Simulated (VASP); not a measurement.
# Band-edge properties of BeSe, part 2 of 7

Wanted: where the band edges of BeSe lie, how heavy the carriers are and how strain moves the gap. The start is a cell from a database of measured crystal structures.

VASP 6.6.1, plane waves and PAW; the level of theory is named at each step.

So far, least gap on mesh and path (eV): step 3 (bands on a dense mesh) 2.38.

The database entry behind the starting cell differs from later determinations by our own check (about 1.3 % short), so it need not match the best structure at ambient conditions.

## Step 4: Effective masses

Level of this step: LDA; plane waves and PAW (Be, Se) (VASP).

Masses follow from the curvature at each edge; two step lengths test the parabola and the numerical noise.

File INCAR:

```
SYSTEM = BeSe
PREC = Accurate
ENCUT = 400
EDIFF = 1E-08
NELM = 100
ISMEAR = 0
SIGMA = 0.02
LREAL = .FALSE.
ALGO = Normal
GGA = CA
NBANDS = 10
LORBIT = 11
LWAVE = .FALSE.
LCHARG = .FALSE.
KPAR = 4
```

File POSCAR:

```
BeSe
1.0
    0.0000000000      2.5350000000      2.5350000000
    2.5350000000      0.0000000000      2.5350000000
    2.5350000000      2.5350000000      0.0000000000
Be Se
1 1
Direct
    0.0000000000      0.0000000000      0.0000000000
    0.2500000000      0.2500000000      0.2500000000
```

File KPOINTS:

```
Automatic mesh
0
Gamma
10 10 10
0 0 0
```

File KPOINTS_OPT:

```
points round the band edges
26
Reciprocal
  0.0000000000   0.0000000000   0.0000000000 1
  0.5000000000   0.5000000000   0.0000000000 1
 -0.0000000000  -0.0032276622  -0.0032276622 1
  0.0000000000   0.0032276622   0.0032276622 1
 -0.0032276622   0.0000000000  -0.0032276622 1
  0.0032276622   0.0000000000   0.0032276622 1
 -0.0032276622  -0.0032276622   0.0000000000 1
  0.0032276622   0.0032276622   0.0000000000 1
 -0.0000000000  -0.0121037334  -0.0121037334 1
  0.0000000000   0.0121037334   0.0121037334 1
 -0.0121037334   0.0000000000  -0.0121037334 1
  0.0121037334   0.0000000000   0.0121037334 1
 -0.0121037334  -0.0121037334   0.0000000000 1
  0.0121037334   0.0121037334   0.0000000000 1
  0.5000000000   0.4967723378  -0.0032276622 1
  0.5000000000   0.5032276622   0.0032276622 1
  0.4967723378   0.5000000000  -0.0032276622 1
  0.5032276622   0.5000000000   0.0032276622 1
  0.4967723378   0.4967723378   0.0000000000 1
  0.5032276622   0.5032276622   0.0000000000 1
  0.5000000000   0.4878962666  -0.0121037334 1
  0.5000000000   0.5121037334   0.0121037334 1
  0.4878962666   0.5000000000  -0.0121037334 1
  0.5121037334   0.5000000000   0.0121037334 1
  0.4878962666   0.4878962666   0.0000000000 1
  0.5121037334   0.5121037334   0.0000000000 1
```

The projector-augmented-wave data sets are Be and Se (LDA family, release 64).

On the command line:

```bash
$ mpirun -np 4 vasp_std
```

The log of the run:

```text
[... set-up lines as in an earlier step ...]
 entering main loop
       N       E                     dE             d eps       ncg     rms          rms(c)
[... 9 cycles as in an earlier step ...]
DAV:  10    -0.100085925668E+02   -0.11142E-05   -0.32380E-06  1102   0.903E-03    0.273E-03
DAV:  11    -0.100085926408E+02   -0.74008E-07   -0.65183E-07  1116   0.376E-03    0.317E-03
DAV:  12    -0.100085926257E+02    0.15132E-07   -0.45509E-08  1104   0.136E-03    0.247E-04
DAV:  13    -0.100085926270E+02   -0.13010E-08   -0.47717E-09   624   0.365E-04
   1 F= -.10008593E+02 E0= -.10008593E+02  d E =-.794112E-25
 Start KPOINTS_OPT (optional k-point list driver)
k-point batch [1-26\26]
       N       E                     dE             ncg
DAV:   1     0.919589790257E+03   -0.35060E+04      520
DAV:   2     0.201858085427E+03   -0.71773E+03      784
DAV:   3     0.182255971779E+03   -0.19602E+02      692
DAV:   4     0.182215090164E+03   -0.40882E-01      662
DAV:   5     0.182214998257E+03   -0.91907E-04      648
DAV:   6     0.182214997788E+03   -0.46855E-06      670
DAV:   7     0.182214997784E+03   -0.43700E-08      642
```

Elapsed: 2.6 s, on 4 MPI ranks of Intel Xeon 6975P-C (Granite Rapids), shared host; peak memory 0.51 GiB.

Parts of OUTCAR (step 4):

```text
The static configuration has the point symmetry T_d .

 Found     47 irreducible k-points:

   NELECT =       8.0000    total number of electrons

 E-fermi :   3.8848

 k-point     1 :       0.0000    0.0000    0.0000
  band No.  band energies     occupation
      1     -10.3547      2.00000
      2       3.7470      2.00000
      3       3.7470      2.00000
      4       3.7470      2.00000
      5       8.2640      0.00000
      6       8.6794      0.00000
      7       8.6794      0.00000
      8       8.6794      0.00000
      9      15.8393      0.00000
    ...

 k-point     2 :       0.1000    0.0000    0.0000
  band No.  band energies     occupation
      1     -10.2494      2.00000
      2       2.7826      2.00000
      3       3.5941      2.00000
      4       3.5941      2.00000
      5       8.3410      0.00000
      6       8.9293      0.00000
      7       8.9293      0.00000
      8       9.5921      0.00000
      9      15.6221      0.00000
    ...

  Total        0.1734095      0.1734095      0.1734095      0.0000000     -0.0000000     -0.0000000
  in kB        8.5274577      8.5274577      8.5274577      0.0000000     -0.0000000     -0.0000000
  external PRESSURE =       8.5274577 kB  Pullay stress =       0.0000000 kB

 POSITION                                       TOTAL-FORCE (eV/Angst)
 -----------------------------------------------------------------------------------
      0.00000      0.00000      0.00000        -0.000000     -0.000000     -0.000000
      1.26750      1.26750      1.26750         0.000000      0.000000      0.000000
 -----------------------------------------------------------------------------------
    total drift:                               -0.000000     -0.000000     -0.000000

  FREE ENERGIE OF THE ION-ELECTRON SYSTEM (eV)
  ---------------------------------------------------
  free  energy   TOTEN  =       -10.0085926270 eV

  energy  without entropy=      -10.0085926270  energy(sigma->0) =      -10.00859263

[... 9 parts as in an earlier step ...]

[... 5 further parts left out ...]
```

This step gave:

* electronic steps: 13
* bands: 10
* irreducible k points: 47
* Fermi energy: 3.885 eV
* pressure: 0.8527 GPa

Central differences; holes have negative curvature. Effective masses along the Cartesian axes:

| edge | band from the gap | direction | step (Å⁻¹) | mass (electron masses) |
| --- | --- | --- | --- | --- |
| VBM | -1 | x | 0.008 | -0.4401 |
| VBM | -2 | x | 0.008 | -0.4399 |
| VBM | -3 | x | 0.008 | -0.2397 |
| VBM | -1 | y | 0.008 | -0.4401 |
| VBM | -2 | y | 0.008 | -0.4399 |
| VBM | -3 | y | 0.008 | -0.2397 |
| VBM | -1 | z | 0.008 | -0.4401 |
| VBM | -2 | z | 0.008 | -0.4399 |
| VBM | -3 | z | 0.008 | -0.2397 |
| VBM | -1 | x | 0.03 | -0.4411 |
| VBM | -2 | x | 0.03 | -0.4411 |
| VBM | -3 | x | 0.03 | -0.2411 |
| VBM | -1 | y | 0.03 | -0.4411 |
| VBM | -2 | y | 0.03 | -0.4411 |
| VBM | -3 | y | 0.03 | -0.2411 |
| VBM | -1 | z | 0.03 | -0.4411 |
| VBM | -2 | z | 0.03 | -0.4411 |
| VBM | -3 | z | 0.03 | -0.2411 |
| CBM | 1 | x | 0.008 | 0.2561 |
| CBM | 1 | y | 0.008 | 0.2561 |
| CBM | 1 | z | 0.008 | 0.8312 |
| CBM | 1 | x | 0.03 | 0.2564 |
| CBM | 1 | y | 0.03 | 0.2564 |
| CBM | 1 | z | 0.03 | 0.8315 |

The run ends at a pressure of 0.85 GPa.

## Step 5: Bands with spin-orbit coupling

This step: LDA, spin-orbit coupling; plane waves and PAW (Be, Se) (VASP 6.6.1).

Spin-orbit coupling can split and shift the band edges, more so for heavy elements, so the bands are solved again with spinors.

File INCAR:

```
SYSTEM = BeSe
PREC = Accurate
ENCUT = 400
EDIFF = 1E-06
NELM = 100
ISMEAR = 0
SIGMA = 0.02
LREAL = .FALSE.
ALGO = Normal
GGA = CA
LNONCOLLINEAR = .TRUE.
MAGMOM = 0 0 0 0 0 0
NBANDS = 20
GGA_COMPAT = .FALSE.
LASPH = .TRUE.
LSORBIT = .TRUE.
LORBIT = 11
LWAVE = .FALSE.
LCHARG = .FALSE.
KPAR = 4
ISIF = 2
```

POSCAR is that of step 4.

KPOINTS is that of step 4.

File KPOINTS_OPT:

```
Line mode
16
Line-mode
Reciprocal
  0.00000000   0.00000000   0.00000000 GAMMA
  0.50000000   0.00000000   0.50000000 X

  0.50000000   0.00000000   0.50000000 X
  0.50000000   0.25000000   0.75000000 W

  0.50000000   0.25000000   0.75000000 W
  0.37500000   0.37500000   0.75000000 K

  0.37500000   0.37500000   0.75000000 K
  0.00000000   0.00000000   0.00000000 GAMMA

  0.00000000   0.00000000   0.00000000 GAMMA
  0.50000000   0.50000000   0.50000000 L

  0.50000000   0.50000000   0.50000000 L
  0.62500000   0.25000000   0.62500000 U

  0.62500000   0.25000000   0.62500000 U
  0.50000000   0.25000000   0.75000000 W

  0.50000000   0.25000000   0.75000000 W
  0.50000000   0.50000000   0.50000000 L

  0.50000000   0.50000000   0.50000000 L
  0.37500000   0.37500000   0.75000000 K

  0.62500000   0.25000000   0.62500000 U
  0.50000000   0.00000000   0.50000000 X
```

On the command line:

```bash
$ mpirun -np 4 vasp_ncl
```

The log of the run:

```text
[... set-up lines as in an earlier step ...]
 entering main loop
       N       E                     dE             d eps       ncg     rms          rms(c)
DAV:   1     0.205329654649E+02    0.20533E+02   -0.27180E+03  2920   0.554E+02
DAV:   2    -0.858437082384E+01   -0.29117E+02   -0.26888E+02  4068   0.115E+02
DAV:   3    -0.102279940791E+02   -0.16436E+01   -0.16318E+01  3600   0.264E+01
DAV:   4    -0.102375149835E+02   -0.95209E-02   -0.95190E-02  3572   0.230E+00
DAV:   5    -0.102375532241E+02   -0.38241E-04   -0.38240E-04  3396   0.151E-01    0.376E+00
DAV:   6    -0.100886607973E+02    0.14889E+00   -0.48207E-02  3360   0.143E+00    0.227E+00
DAV:   7    -0.100257217308E+02    0.62939E-01   -0.79714E-02  3452   0.185E+00    0.579E-01
DAV:   8    -0.100260795666E+02   -0.35784E-03   -0.34512E-03  3316   0.375E-01    0.220E-01
DAV:   9    -0.100260688108E+02    0.10756E-04   -0.39265E-04  3308   0.146E-01    0.749E-02
DAV:  10    -0.100260558187E+02    0.12992E-04   -0.21185E-05  3400   0.311E-02    0.215E-02
DAV:  11    -0.100260583549E+02   -0.25363E-05   -0.27179E-06  3320   0.105E-02    0.234E-03
DAV:  12    -0.100260583321E+02    0.22873E-07   -0.12890E-07  1984   0.287E-03
   1 F= -.10026058E+02 E0= -.10026058E+02  d E =-.797535E-15  mag=     0.0000    -0.0000     0.0000
 Start KPOINTS_OPT (optional k-point list driver)
k-point batch [1-73\160]
       N       E                     dE             ncg
DAV:   1     0.133553940444E+04   -0.11738E+05     2920
DAV:   2    -0.754784584145E+03   -0.20903E+04     4100
DAV:   3    -0.868124612856E+03   -0.11334E+03     3608
DAV:   4    -0.868721073412E+03   -0.59646E+00     3448
DAV:   5    -0.868723478957E+03   -0.24055E-02     3416
DAV:   6    -0.868723498024E+03   -0.19067E-04     3556
DAV:   7    -0.868723498211E+03   -0.18746E-06     2824
[...]
k-point batch [147-160\160]
       N       E                     dE             ncg
DAV:   1     0.158220187040E+05   -0.36626E+04      560
DAV:   2     0.154376479120E+05   -0.38437E+03      796
DAV:   3     0.154198671995E+05   -0.17781E+02      764
DAV:   4     0.154197805150E+05   -0.86684E-01      740
DAV:   5     0.154197801794E+05   -0.33555E-03      716
DAV:   6     0.154197801771E+05   -0.23482E-05      740
DAV:   7     0.154197801771E+05   -0.18121E-07      624
```

It took 23 s on 4 MPI ranks; peak memory 0.89 GiB; 87 s of CPU time.

OUTCAR, selected parts (step 5):

```text
   k-points           NKPTS =     73   k-points in BZ     NKDIM =     73   number of bands    NBANDS=     20

   NELECT =       8.0000    total number of electrons

 E-fermi :   3.9935

 k-point     1 :       0.0000    0.0000    0.0000
  band No.  band energies     occupation
    ...
      4       3.4434      1.00000
      5       3.8954      1.00000
      6       3.8954      1.00000
      7       3.8954      1.00000
      8       3.8954      1.00000
      9       8.2645      0.00000
     10       8.2645      0.00000
     11       8.6651      0.00000
     12       8.6651      0.00000
     13       8.6871      0.00000
    ...

  Total        0.1762856      0.1762856      0.1762856      0.0000000      0.0000000      0.0000000
  in kB        8.6688924      8.6688924      8.6688924      0.0000000      0.0000000      0.0000000
  external PRESSURE =       8.6688924 kB  Pullay stress =       0.0000000 kB

 POSITION                                       TOTAL-FORCE (eV/Angst)
 -----------------------------------------------------------------------------------
      0.00000      0.00000      0.00000         0.000000      0.000000      0.000000
      1.26750      1.26750      1.26750        -0.000000     -0.000000     -0.000000
 -----------------------------------------------------------------------------------
    total drift:                               -0.000000     -0.000000     -0.000000

  FREE ENERGIE OF THE ION-ELECTRON SYSTEM (eV)
  ---------------------------------------------------
  free  energy   TOTEN  =       -10.0260583321 eV

  energy  without entropy=      -10.0260583321  energy(sigma->0) =      -10.02605833

 Spin-Orbit-Coupling matrix elements
 Ion:    1  E_soc:     -0.0000052
 Ion:    2  E_soc:     -0.0351012

 magnetization (x)
# of ion       s       p       d       tot
------------------------------------------
    1        0.000   0.000   0.000   0.000
    2       -0.000  -0.000   0.000  -0.000
--------------------------------------------------
tot         -0.000   0.000   0.000   0.000

 magnetization (y)
# of ion       s       p       d       tot
------------------------------------------
    1        0.000   0.000   0.000   0.000
    2        0.000   0.000  -0.000   0.000
--------------------------------------------------
tot          0.000   0.000  -0.000   0.000

 magnetization (z)
# of ion       s       p       d       tot
------------------------------------------
    1       -0.000  -0.000   0.000  -0.000
    2        0.000  -0.000   0.000  -0.000
--------------------------------------------------
tot         -0.000  -0.000   0.000  -0.000

[... 7 parts as in an earlier step ...]

[... 9 further parts left out ...]
```

LASPH is switched on together with spin-orbit coupling, so the change from the scalar run holds both.

Numbers from this step:

```
electronic steps                  : 12
bands                             : 20
irreducible k points              : 73
free energy (TOTEN)               : -10.03 eV
Fermi energy                      : 3.994 eV
pressure                          : 0.8669 GPa
least gap on mesh and path        : 2.227 eV
least direct gap on mesh and path : 4.369 eV
```

The spin moment in the PAW sphere vanishes on all atoms.

On-site spin-orbit energy by atom:

| atom | on-site spin-orbit energy (eV) |
| --- | --- |
| Be1 | 0.0000 |
| Se2 | -0.0351 |

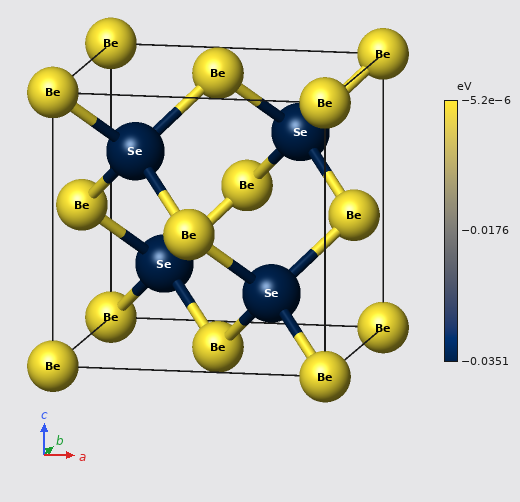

Atoms coloured by on-site spin-orbit energy. Bonds to atoms that aren't drawn are left out. Some periodic images of atoms are drawn too.

The electronic bands at the labelled points (eV, zero at the valence-band top; v1 is the highest filled band, c1 the lowest empty one):

```
    point     v4     v3     v2     v1    c1    c2    c3    c4
        Γ   0.00   0.00   0.00   0.00  4.37  4.37  4.77  4.77
        X  -3.07  -3.07  -2.88  -2.88  2.23  2.23  3.97  3.97
        W  -4.34  -4.14  -3.68  -3.67  5.91  5.91  7.00  7.00
        K  -4.50  -4.40  -2.51  -2.51  3.44  3.45  6.64  6.69
        Γ   0.00   0.00   0.00   0.00  4.37  4.37  4.77  4.77
        L  -1.42  -1.42  -1.17  -1.17  4.27  4.27  5.74  5.74
        U  -4.50  -4.40  -2.51  -2.51  3.44  3.45  6.64  6.69
        W  -4.34  -4.14  -3.68  -3.67  5.91  5.91  7.00  7.00
        L  -1.42  -1.42  -1.17  -1.17  4.27  4.27  5.74  5.74
        K  -4.50  -4.40  -2.51  -2.51  3.44  3.45  6.64  6.69
jump to U  -4.50  -4.40  -2.51  -2.51  3.44  3.45  6.64  6.69
        X  -3.07  -3.07  -2.88  -2.88  2.23  2.23  3.97  3.97
```

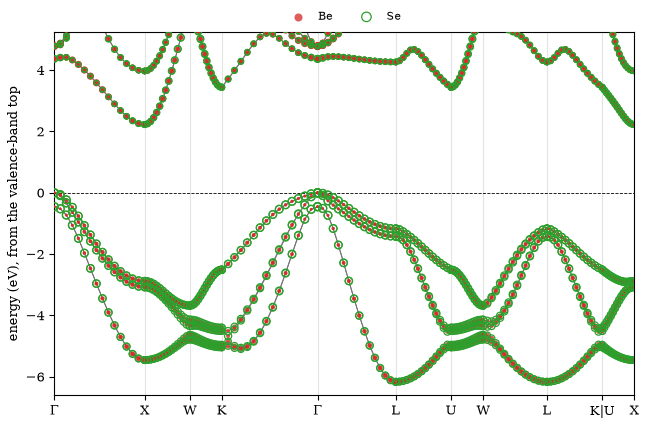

Electronic bands along the path; dots are coloured as in the legend, and their area grows with the weight.

(Continued in part 3 of 7.)

[Lines on the potential files, build, host, timing and source positions are cut from VASP's logs without a mark.]

[Logs are printed without paths, hosts, clocks, repeated set-up lines and the standing remarks that a program may print on its own settings, such as how far it seeks lower states.]

[Hosts, paths, dates, database ids (printed as entryN), source tags and the programs' standing remarks are cut or masked in the printed files.]

[In band tables of VASP the shares of atoms and orbitals are scaled to a sum of 1 inside the atoms' spheres.]
